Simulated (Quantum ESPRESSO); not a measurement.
## Run report: BN, band-structure run

The run: band-structure run of BN (P6₃mc, 4 atoms in the cell). Method and program: Kohn-Sham DFT of a periodic cell, r2SCAN, SG15 PBE 1.2, no spin polarisation (Quantum ESPRESSO 7.5).

The structure derives from a Materials Project entry.

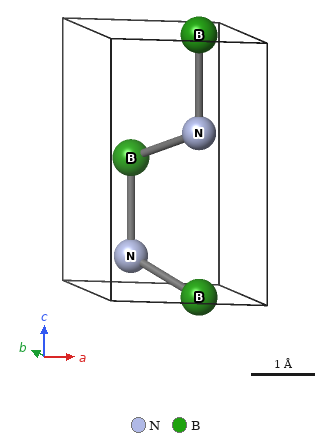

**Figure 1.** The structure (ball-and-stick view of the cell of the calculation, seen slightly off an axis). An atom can appear more than once, as a periodic image. Near neighbours in the periodic cell (some may lie outside the picture): N has 4 B at 1.57 to 1.58 Å; B has 4 N at 1.57 to 1.58 Å.

## Input
```
&CONTROL
  calculation = 'scf'
  prefix = 'pwscf'
  outdir = './tmp'
  pseudo_dir = './pseudo'
  tprnfor = .true.
  tstress = .true.
  disk_io = 'low'
/
&SYSTEM
  ibrav = 0
  celldm(1) = 8
  nat = 4
  ntyp = 2
  ecutwfc = 88
  nbnd = 14
  input_dft = 'r2scan'
  occupations = 'smearing'
  smearing = 'fd'
  degauss = 0.00367493
  nosym = .true.
/
&ELECTRONS
  conv_thr = 1d-08
  electron_maxstep = 120
  mixing_beta = 0.5
/
ATOMIC_SPECIES
N     14.0070 N_ONCV_PBE-1.2.upf
B     10.8100 B_ONCV_PBE-1.2.upf
CELL_PARAMETERS alat
  0.6032807982561   0.0000000000000   0.0000000000000
 -0.3016403991399   0.5224564969044   0.0000000000000
  0.0000000000000   0.0000000000000   0.9984497898131
ATOMIC_POSITIONS crystal
N      0.3333333333    0.6666666667    0.1252760000
N      0.6666666667    0.3333333333    0.6252760000
B      0.3333333333    0.6666666667    0.4997240000
B      0.6666666667    0.3333333333    0.9997240000
K_POINTS automatic
9 9 4 0 0 0
```

## File bands.in
```
&CONTROL
  calculation = 'bands'
  prefix = 'pwscf'
  outdir = './tmp'
  pseudo_dir = './pseudo'
  disk_io = 'low'
  verbosity = 'high'
/
&SYSTEM
  ibrav = 0
  celldm(1) = 8
  nat = 4
  ntyp = 2
  ecutwfc = 88
  nbnd = 14
  input_dft = 'r2scan'
  occupations = 'smearing'
  smearing = 'fd'
  degauss = 0.00367493
  nosym = .true.
/
&ELECTRONS
  conv_thr = 1d-08
  electron_maxstep = 120
  mixing_beta = 0.5
  diago_full_acc = .true.
  startingwfc = 'random'
/
ATOMIC_SPECIES
N     14.0070 N_ONCV_PBE-1.2.upf
B     10.8100 B_ONCV_PBE-1.2.upf
CELL_PARAMETERS alat
  0.6032807982561   0.0000000000000   0.0000000000000
 -0.3016403991399   0.5224564969044   0.0000000000000
  0.0000000000000   0.0000000000000   0.9984497898131
ATOMIC_POSITIONS crystal
N      0.3333333333    0.6666666667    0.1252760000
N      0.6666666667    0.3333333333    0.6252760000
B      0.3333333333    0.6666666667    0.4997240000
B      0.6666666667    0.3333333333    0.9997240000
K_POINTS crystal
60
 0.0000000000  0.0000000000  0.0000000000 1
 0.0625000000  0.0000000000  0.0000000000 1
 0.1250000000  0.0000000000  0.0000000000 1
 0.1875000000  0.0000000000  0.0000000000 1
 0.2500000000  0.0000000000  0.0000000000 1
 0.3125000000  0.0000000000  0.0000000000 1
 0.3750000000  0.0000000000  0.0000000000 1
 0.4375000000  0.0000000000  0.0000000000 1
 0.5000000000  0.0000000000  0.0000000000 1
 0.4583333333  0.0833333333  0.0000000000 1
 0.4166666667  0.1666666667  0.0000000000 1
 0.3750000000  0.2500000000  0.0000000000 1
 0.3333333333  0.3333333333  0.0000000000 1
 0.2962962963  0.2962962963  0.0000000000 1
 0.2592592593  0.2592592593  0.0000000000 1
 0.2222222222  0.2222222222  0.0000000000 1
 0.1851851852  0.1851851852  0.0000000000 1
 0.1481481481  0.1481481481  0.0000000000 1
 0.1111111111  0.1111111111  0.0000000000 1
 0.0740740741  0.0740740741  0.0000000000 1
 0.0370370370  0.0370370370  0.0000000000 1
 0.0000000000  0.0000000000  0.0000000000 1
 0.0000000000  0.0000000000  0.1250000000 1
 0.0000000000  0.0000000000  0.2500000000 1
 0.0000000000  0.0000000000  0.3750000000 1
 0.0000000000  0.0000000000  0.5000000000 1
 0.0625000000  0.0000000000  0.5000000000 1
 0.1250000000  0.0000000000  0.5000000000 1
 0.1875000000  0.0000000000  0.5000000000 1
 0.2500000000  0.0000000000  0.5000000000 1
 0.3125000000  0.0000000000  0.5000000000 1
 0.3750000000  0.0000000000  0.5000000000 1
 0.4375000000  0.0000000000  0.5000000000 1
 0.5000000000  0.0000000000  0.5000000000 1
 0.4666666667  0.0666666667  0.5000000000 1
 0.4333333333  0.1333333333  0.5000000000 1
 0.4000000000  0.2000000000  0.5000000000 1
 0.3666666667  0.2666666667  0.5000000000 1
 0.3333333333  0.3333333333  0.5000000000 1
 0.3030303030  0.3030303030  0.5000000000 1
 0.2727272727  0.2727272727  0.5000000000 1
 0.2424242424  0.2424242424  0.5000000000 1
 0.2121212121  0.2121212121  0.5000000000 1
 0.1818181818  0.1818181818  0.5000000000 1
 0.1515151515  0.1515151515  0.5000000000 1
 0.1212121212  0.1212121212  0.5000000000 1
 0.0909090909  0.0909090909  0.5000000000 1
 0.0606060606  0.0606060606  0.5000000000 1
 0.0303030303  0.0303030303  0.5000000000 1
 0.0000000000  0.0000000000  0.5000000000 1
 0.5000000000  0.0000000000  0.5000000000 1
 0.5000000000  0.0000000000  0.3750000000 1
 0.5000000000  0.0000000000  0.2500000000 1
 0.5000000000  0.0000000000  0.1250000000 1
 0.5000000000  0.0000000000  0.0000000000 1
 0.3333333333  0.3333333333  0.0000000000 1
 0.3333333333  0.3333333333  0.1250000000 1
 0.3333333333  0.3333333333  0.2500000000 1
 0.3333333333  0.3333333333  0.3750000000 1
 0.3333333333  0.3333333333  0.5000000000 1
```

Run on 4 threads of Intel Xeon @ 2.90GHz (Ice Lake), 176 GiB of memory available, shared host.

Launched with:
```bash
OMP_NUM_THREADS=1 mpirun -n 4 pw.x -nk 4 -in pw.in > pw.out
OMP_NUM_THREADS=1 mpirun -n 4 pw.x -nk 4 -in bands.in > bands.out
```

## What the program printed
```
This program is part of the open-source Quantum ESPRESSO suite
     for quantum simulation of materials; please cite
         "P. Giannozzi et al., J. Phys.:Condens. Matter 21 395502 (2009);
         "P. Giannozzi et al., J. Phys.:Condens. Matter 29 465901 (2017);
         "P. Giannozzi et al., J. Chem. Phys. 152 154105 (2020);
          URL
     in publications or presentations arising from this work. More details at

     IMPORTANT: XC functional enforced from input :
     Exchange-correlation= R2SCAN
                           (   0   0   0   0   0 497 498)
     Any further DFT definition will be discarded
     Please, verify this is what you really want

     K-points division:     npool     =       4
     Subspace diagonalization in iterative solution of the eigenvalue problem:
     a serial algorithm will be used

     G-vector sticks info
     --------------------
     sticks:   dense  smooth     PW     G-vecs:    dense   smooth      PW
     Sum         559     559    187                17957    17957    3237

     Using Slab Decomposition

     bravais-lattice index     =            0
     lattice parameter (alat)  =       8.0000  a.u.
     unit-cell volume          =     161.1261 (a.u.)^3
     number of atoms/cell      =            4
     number of atomic types    =            2
     number of electrons       =        16.00
     number of Kohn-Sham states=           14
     kinetic-energy cutoff     =      88.0000  Ry
     charge density cutoff     =     352.0000  Ry
     scf convergence threshold =      1.0E-08
     mixing beta               =       0.5000
     number of iterations used =            8  plain     mixing
     Exchange-correlation= R2SCAN
                           (   0   0   0   0   0 497 498)

     celldm(1)=   8.000000  celldm(2)=   0.000000  celldm(3)=   0.000000
     celldm(4)=   0.000000  celldm(5)=   0.000000  celldm(6)=   0.000000

     crystal axes: (cart. coord. in units of alat)
               a(1) = (   0.603281   0.000000   0.000000 )
               a(2) = (  -0.301640   0.522456   0.000000 )
               a(3) = (   0.000000   0.000000   0.998450 )

     reciprocal axes: (cart. coord. in units 2 pi/alat)
               b(1) = (  1.657603  0.957017 -0.000000 )
               b(2) = (  0.000000  1.914035  0.000000 )
               b(3) = (  0.000000 -0.000000  1.001553 )

     PseudoPot. # 1 for N  read from file:
     N_ONCV_PBE-1.2.upf
     Pseudo is Norm-conserving, Zval =  5.0
     Generated using ONCVPSP code by D. R. Hamann
     Using radial grid of  602 points,  4 beta functions with:
                l(1) =   0
                l(2) =   0
                l(3) =   1
                l(4) =   1

     PseudoPot. # 2 for B  read from file:
     B_ONCV_PBE-1.2.upf
     Pseudo is Norm-conserving, Zval =  3.0
     Generated using ONCVPSP code by D. R. Hamann
     Using radial grid of  602 points,  4 beta functions with:
                l(1) =   0
                l(2) =   0
                l(3) =   1
                l(4) =   1

     atomic species   valence    mass     pseudopotential
     N                 5.00    14.00700     N ( 1.00)
     B                 3.00    10.81000     B ( 1.00)

     No symmetry found

   Cartesian axes

     site n.     atom                  positions (alat units)
         1        N      tau(   1) = (  -0.0000000   0.3483043   0.1250818  )
         2        N      tau(   2) = (   0.3016404   0.1741522   0.6243067  )
         3        B      tau(   3) = (  -0.0000000   0.3483043   0.4989493  )
         4        B      tau(   4) = (   0.3016404   0.1741522   0.9981742  )

     number of k points=   163  Fermi-Dirac smearing, width (Ry)=  0.0037

     Number of k-points >= 100: set verbosity='high' to print them.

     Dense  grid:    17957 G-vectors     FFT dimensions: (  30,  30,  48)

     WARNING: libxc functional with ID  497 depends
      on external parameters: check the user_guide of
      QE if you need to modify them or to check their
      default values.

     WARNING: libxc functional with ID  498 depends
      on external parameters: check the user_guide of
      QE if you need to modify them or to check their
      default values.

     Initial potential from superposition of free atoms

     starting charge      15.9606, renormalised to      16.0000
     Starting wfcs are random

     Self-consistent Calculation

     iteration #  1     ecut=    88.00 Ry     beta= 0.50
     Davidson diagonalization with overlap
     ethr =  1.00E-02,  avg # of iterations =  9.4

     total energy              =     -51.37339289 Ry
     estimated scf accuracy    <       8.87656726 Ry

     iteration #  2     ecut=    88.00 Ry     beta= 0.50
     Davidson diagonalization with overlap
     ethr =  1.00E-02,  avg # of iterations =  1.0

     total energy              =     -51.45804636 Ry
     estimated scf accuracy    <       1.59540235 Ry

     iteration #  3     ecut=    88.00 Ry     beta= 0.50
     Davidson diagonalization with overlap
     ethr =  9.97E-03,  avg # of iterations =  1.0

     total energy              =     -51.46193111 Ry
     estimated scf accuracy    <       0.04490356 Ry

     iteration #  4     ecut=    88.00 Ry     beta= 0.50
     Davidson diagonalization with overlap
     ethr =  2.81E-04,  avg # of iterations =  2.5

     total energy              =     -51.46229733 Ry
     estimated scf accuracy    <       0.00019121 Ry

     iteration #  5     ecut=    88.00 Ry     beta= 0.50
     Davidson diagonalization with overlap
     c_bands:  1 eigenvalues not converged
     c_bands:  1 eigenvalues not converged
     ethr =  1.20E-06,  avg # of iterations =  9.9

     total energy              =     -51.46237729 Ry
     estimated scf accuracy    <       0.00001044 Ry

     iteration #  6     ecut=    88.00 Ry     beta= 0.50
     Davidson diagonalization with overlap
     ethr =  6.52E-08,  avg # of iterations =  1.1

     total energy              =     -51.46237782 Ry
     estimated scf accuracy    <       0.00000298 Ry

     iteration #  7     ecut=    88.00 Ry     beta= 0.50
     Davidson diagonalization with overlap
     ethr =  1.86E-08,  avg # of iterations =  1.0

     total energy              =     -51.46237794 Ry
     estimated scf accuracy    <       0.00000005 Ry

     iteration #  8     ecut=    88.00 Ry     beta= 0.50
     Davidson diagonalization with overlap
     ethr =  3.14E-10,  avg # of iterations =  2.1

     End of self-consistent calculation

     Number of k-points >= 100: set verbosity='high' to print the bands.

     the Fermi energy is    13.2461 ev

!    total energy              =     -51.46237795 Ry
     estimated scf accuracy    <          5.6E-09 Ry
     smearing contrib. (-TS)   =       0.00000000 Ry
     internal energy E=F+TS    =     -51.46237795 Ry

     The total energy is F=E-TS. E is the sum of the following terms:
     one-electron contribution =       8.48423045 Ry
     hartree contribution      =       7.36933834 Ry
     xc contribution           =     -14.88705259 Ry
     ewald contribution        =     -52.42889415 Ry

     convergence has been achieved in   8 iterations

     Forces acting on atoms (cartesian axes, Ry/au):

     atom    1 type  1   force =    -0.00000115   -0.00000099   -0.00132572
     atom    2 type  1   force =     0.00000082    0.00000001   -0.00132620
     atom    3 type  2   force =    -0.00000016    0.00000077    0.00132710
     atom    4 type  2   force =     0.00000049    0.00000021    0.00132482

     Total force =     0.002652     Total SCF correction =     0.000049

     Computing stress (Cartesian axis) and pressure

          total   stress  (Ry/bohr**3)                   (kbar)     P=      -50.26
  -0.00032782  -0.00000001  -0.00000000          -48.22       -0.00       -0.00
  -0.00000001  -0.00032782   0.00000001           -0.00      -48.22        0.00
  -0.00000000   0.00000001  -0.00036924           -0.00        0.00      -54.32

=------------------------------------------------------------------------------=
   JOB DONE.
=------------------------------------------------------------------------------=
```

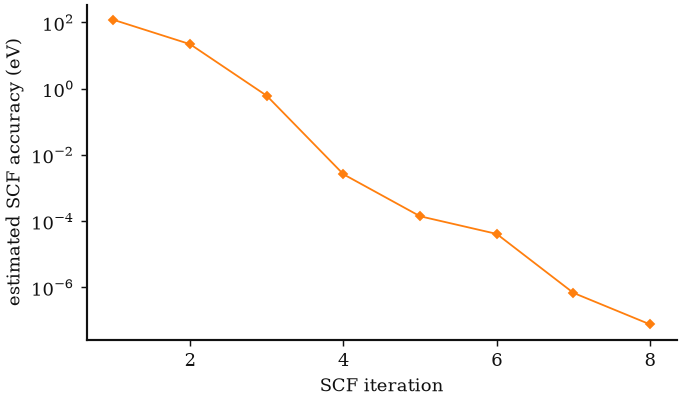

**Figure 2.** Convergence of the self-consistent field: estimated SCF accuracy against the iteration. The field takes 8 iterations in all.

## Key numbers

| quantity | value |
| --- | --- |
| outcome | converged |
| space group (tolerance 0.01 Å) | P6₃mc (186) |
| electrons treated | 16 |
| free energy | −700.1813 eV |
| Fermi energy | 13.246 eV |
| gap on the k-point mesh | 5.78 eV |
| pressure | −5.03 GPa |
| largest force (length of the vector) | 0.034 eV/Å |
| wall time | 82 s (CPU time 5.4 min) |
| peak memory | 0.36 GiB |

## Notes

Further notes kept with the run: potentials made for another functional. Points of doubt noted for this run: potentials made for another functional. The cell is under a tension of 5.0 GPa at this level, so it is not at its equilibrium volume.
